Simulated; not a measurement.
# Levels of theory for the phonons of LaAgSb2 (P4/nmm), part 2 of 2

Which level is worth its cost for the vibrations of LaAgSb2 (P4/nmm)?

DFT PBEsol, scalar-relativistic, plane waves, PAW (the session's first sound run).

So far. Step 4 (Tight relaxation): The largest force component left is 0.39 meV/Å and the pressure is -0.001 GPa, within the tolerances set. The cell now holds 25.55 Å³/atom. Step 5 (Phonons at this level, level PBEsol, PAW): Acoustic zeros apart, the lowest mode solved is real, 53.9 cm⁻¹. The relaxed cell has a = 4.372, c = 10.692 Å (conventional setting).

The database entry behind the starting cell differs from later determinations by our own check (an axis about 0.8 % short against later determinations), so it need not match the best structure at ambient conditions.

## 6. Relaxation at the next level

LDA is the simplest rung. It overbinds, so a smaller cell is to be expected. The cell is relaxed at this level first, starting from the base cell; the level goes from PBEsol, PAW to LDA, PAW.

This step: DFT LDA, scalar-relativistic, plane waves, PAW.

input.yaml reads:

```yaml
crystal:
  lattice:
    - [4.3720459248, 0.0, 0.0]
    - [0.0, 4.3720459248, 0.0]
    - [0.0, 0.0, 10.6924981454]
  atoms:
    - { symbol: La, position: [0.5, 0.0, 0.7414186119] }
    - { symbol: La, position: [0.0, 0.5, 0.2585813881] }
    - { symbol: Ag, position: [0.0, 0.0, 0.0] }
    - { symbol: Ag, position: [0.5, 0.5, 0.0] }
    - { symbol: Sb, position: [0.5, 0.0, 0.1700199446] }
    - { symbol: Sb, position: [0.0, 0.5, 0.8299800554] }
    - { symbol: Sb, position: [0.0, 0.0, 0.5] }
    - { symbol: Sb, position: [0.5, 0.5, 0.5] }
kpoints:
  mp_grid: { grid: [8, 8, 4] }
hamiltonian:
  xc: lda
scf:
  occupations: { method: methfessel_paxton, width: 0.15 }
output:
  forces: true
  stress: true
  eigenvalues: true
relax:
  adjacent_minimum: "off"
  f_tol: 0.001
  max_steps: 60
  cell: { stress_tol: 0.01 }
```

Command:

```
$ dft run input.yaml --threads 16 --pin off --max-ram 61440MiB --backend cuda --events-out ev --progress --plain --runs-dir out
```

Numbers of over 12 decimals in the logs are rounded to 6 here.

The program printed:

```text
[...]
GPU FFT provider: cuFFT
GPU libraries: cuBLAS 13.8.1, cuFFT 12.4.0, cuSOLVER 12.3.2
[...]
Crystal: 8 atoms, lattice volume = 204.385 Å³
Basis set: ecut = 420 eV, 4035 PW (Γ)
Bands: 72, of which v1, the nominal top of the filled ones, is band 60 counted from 1 (59 counted from 0)
Symmetry: 16 space group operations
[...]
k-points: 45 of 256
[...]
- [4.337972, 0.0, 0.0]
    - [0, 4.337972, 0.0]
    - [0.0, 0.0, 10.581611]
  atoms:
    - { symbol: La, position: [0.5, 0, 0.742068] }
    - { symbol: La, position: [0, 0.5, 0.257932] }
    - { symbol: Ag, position: [0, 0, 0] }
    - { symbol: Ag, position: [0.5, 0.5, 0] }
    - { symbol: Sb, position: [0.5, 0, 0.168901] }
    - { symbol: Sb, position: [0, 0.5, 0.831099] }
    - { symbol: Sb, position: [0, 0, 0.500000] }
    - { symbol: Sb, position: [0.5, 0.5, 0.500000] }
[key lines of the parts left out:]
SCF converged after 6 iterations
Free energy (F): -52418.107351 eV
Fermi energy:    12.964406 eV
P = ⅓ Tr σ = 0.0059 GPa (0.059 kbar)
```

The job ended after 4.5 s (1 × NVIDIA GB200 with 16 threads of Arm Neoverse V2, shared host; peak memory 1.2 GiB).

Relaxation path:

```csv
step,energy less that of the first step (eV),largest force component (eV/Å),pressure (GPa),volume (Å³)
1,0.0000,0.1741,-2.05,204.38
2,0.0017,0.1060,2.39,193.89
3,-0.0374,0.0131,-0.11,199.43
4,-0.0376,0.0019,0.01,199.12
5,-0.0376,0.0003,0.00,199.12
6*,-0.0367,0.0003,0.01,199.12
```

Relaxation steps marked * repeat the geometry before them on a plane-wave basis chosen anew for their cell, so energy and pressure can jump there. Relaxation step 2 was tried and not accepted.

Forces are held to the 16 operations that the run works with; a distortion that breaks them can't arise in this run.

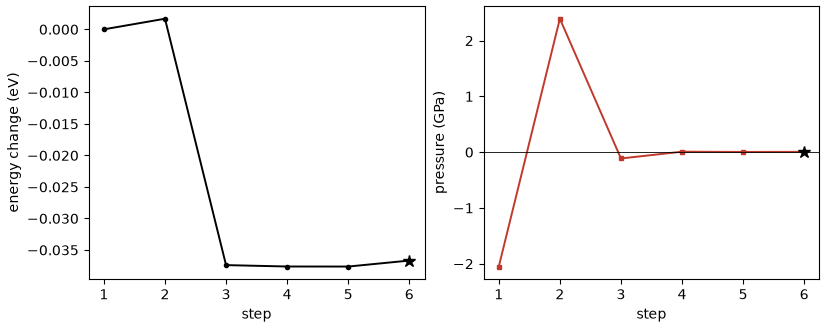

Energy and pressure along the relaxation. Stars mark steps on a basis chosen anew.

```csv
"conventional cell, symmetrised",before,after,change
a (Å),4.372,4.338,-0.8 %
b (Å),4.372,4.338,-0.8 %
c (Å),10.692,10.582,-1.0 %
volume (Å³/atom),25.55,24.89,-2.6 %
```

The atoms that moved most (Å, as changes of fractional coordinates times the final cell):

```
atom     dx     dy      dz  length
 Sb5  0.000  0.000  -0.012   0.012
 Sb6  0.000  0.000   0.012   0.012
 La1  0.000  0.000   0.007   0.007
 La2  0.000  0.000  -0.007   0.007
```

This step gave:

- pressure: 0.005874 GPa
- volume per atom: 24.89 Å³

The volume is 24.89 Å³/atom, -2.6 % against the base level.

## 7. Phonons at this level, level LDA, PAW

Phonons at this level's own cell.

input.yaml reads:

```yaml
crystal:
  lattice:
    - [4.3379715476, 0.0, 0.0]
    - [0.0, 4.3379715476, 0.0]
    - [0.0, 0.0, 10.5816106463]
  atoms:
    - { symbol: La, position: [0.5, 0.0, 0.742068195] }
    - { symbol: La, position: [0.0, 0.5, 0.257931805] }
    - { symbol: Ag, position: [0.0, 0.0, 0.0] }
    - { symbol: Ag, position: [0.5, 0.5, 0.0] }
    - { symbol: Sb, position: [0.5, 0.0, 0.1689014161] }
    - { symbol: Sb, position: [0.0, 0.5, 0.8310985839] }
    - { symbol: Sb, position: [0.0, 0.0, 0.5] }
    - { symbol: Sb, position: [0.5, 0.5, 0.5] }
kpoints:
  mp_grid: { grid: [8, 8, 4] }
hamiltonian:
  xc: lda
scf:
  occupations: { method: methfessel_paxton, width: 0.15 }
output:
  eigenvalues: true
phonons:
  method: dfpt
```

The program printed:

```text
[...]
GPU FFT provider: cuFFT
GPU libraries: cuBLAS 13.8.1, cuFFT 12.4.0, cuSOLVER 12.3.2
[...]
Crystal: 8 atoms, lattice volume = 199.125 Å³
Basis set: ecut = 420 eV, 3843 PW (Γ), exchange–correlation on 60×60×144 points (8 copies of the dense FFT grid, shifted against one another)
Bands: 72, of which v1, the nominal top of the filled ones, is band 60 counted from 1 (59 counted from 0)
[...]
k-point 1: bands = [... 56 lower, 11.8028, 12.0036, 13.1363, 13.3906, 13.3906, 14.3313, 14.7278, 14.9419, ... 8 higher]
  k-point 2: bands = [... 56 lower, 11.7278, 11.8884, 13.0249, 13.4229, 13.4229, 14.3202, 14.6960, 14.9146, ... 8 higher]
  k-point 74: bands = [... 56 lower, 10.9038, 10.9038, 11.3332, 11.3332, 14.6413, 14.6413, 14.8789, 14.8789, ... 8 higher]
[...]
ASR residual: 3.957e-5 → 0.000e0 eV/Å²; symmetrization residual: 6.336e-10 eV/Å²
[...]
[key lines of the parts left out:]
SCF converged after 12 iterations
Free energy (F): -52418.107357 eV
Fermi energy:    12.964406 eV
```

Wall time 9.8 s (1 × NVIDIA GB200 with 16 threads); peak memory 5 GiB.

This step gave:

```yaml
sum_rule_residual_before_enforcement: 3.96e-5 eV/Å²
highest_optical_mode_at_the_zone_centre_no_lo_to_term: 166.8 cm⁻¹
lowest_optical_zone_centre_mode: 53.37 cm⁻¹
```

Patterns of degenerate modes are one choice out of their space. The modes at Γ (shares of kinetic energy by element, %):

```
mode  frequency (cm⁻¹)  symmetry  La %  Ag %  Sb %
   1               0.0  acoustic    28    22    50
   2               0.0  acoustic    28    22    50
   3               0.0  acoustic    28    22    50
   4              53.4        Eg    35    22    43
   5              53.4        Eg    35    22    43
   6              61.0        Eu     1    22    76
   7              61.0        Eu     1    22    76
   8              79.7       A2u    15    21    64
   9              81.8        Eg     0    11    89
  10              81.8        Eg     0    11    89
  11              97.8        Eu    37    51    13
  12              97.8        Eu    37    51    13
  13             102.6       B1g     0    20    80
  14             106.0        Eg    40    53     7
  15             106.0        Eg    40    53     7
  16             106.3       B1g     0    80    20
  17             113.9       A1g    64     0    36
  18             126.9       A1g    36     0    64
  19             135.2       A2u    33    17    50
  20             146.4        Eu    34     5    61
  21             146.4        Eu    34     5    61
  22             146.6       A2u    24    40    36
  23             166.8        Eg    25    14    60
  24             166.8        Eg    25    14    60
```

The highest optical mode at the zone centre (no LO-TO term) is 166.8 cm⁻¹, +5.2 cm⁻¹ against the base run, at a volume -2.6 % from the base. Acoustic zeros apart, the lowest mode solved is real, 53.4 cm⁻¹.

## 8. Outcome

```yaml
highest_optical_mode_at_the_zone_centre_no_lo_to_term_pbesol_paw: 162 cm⁻¹
highest_optical_mode_at_the_zone_centre_no_lo_to_term_lda_paw: 167 cm⁻¹
```

Across the rungs the highest optical mode at the zone centre (no LO-TO term) spans 162 cm⁻¹ (PBEsol, PAW) to 167 cm⁻¹ (LDA, PAW), a spread of 3.2 % of the base value, while the cell spans 24.89 (LDA, PAW) to 25.55 Å³/atom (PBEsol, PAW). The lowest optical mode at Γ spans 53 cm⁻¹ (LDA, PAW) to 54 cm⁻¹ (PBEsol, PAW). With no gap, or one that is small against the smearing, the frequencies hang on the k mesh and the smearing, most of all near Kohn anomalies. Spin-orbit coupling is left out, which can matter for the heavy elements here. A phonon run warned that its eigensolver left some bands unconverged in a pass. These are harmonic frequencies at zero temperature: anharmonic shifts, linewidths and thermal expansion are left out.

[Logs are printed without paths, hosts, clocks, repeated set-up lines and the standing remarks that a program may print on its own settings, such as how far it seeks lower states.]

[Hosts, paths, dates, database ids (printed as entryN), source tags and the programs' standing remarks are cut or masked in the printed files.]
